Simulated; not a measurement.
# The band structure of Cu₃N

Cu₃N in the cubic space group Pm3̄m; a = 3.807 Å. The bands below were calculated with the PBEsol functional (a plane-wave cutoff of 420 eV and 6 × 6 × 6 k-points). Dots are the computed points. Zero is the top of the valence band.

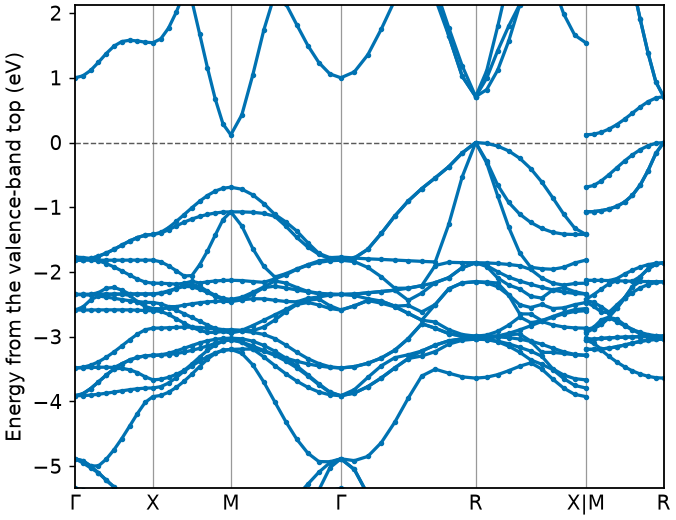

Along this path the valence-band top lies at R and the conduction-band bottom at M. The gap between them is 0.12 eV and indirect; the smallest vertical gap is 0.65 eV, between M and R (about 50 % of the way from M). PBEsol as a rule gives too small a gap, so the measured one is probably larger.

```
point  highest filled (eV)  lowest empty (eV)  difference (eV)
    Γ                −1.77               1.00             2.77
    X                −1.42               1.54             2.96
    M                −0.69               0.12             0.81
    R                 0.00               0.71             0.71
```

Measured cost: 25 s on 4 threads of Arm Neoverse V1, shared host (SCF, optical response and bands, PBEsol, Cu3N, 4 atoms, k-mesh 6×6×6, cutoff 420 eV, dense mesh 10×10×10).
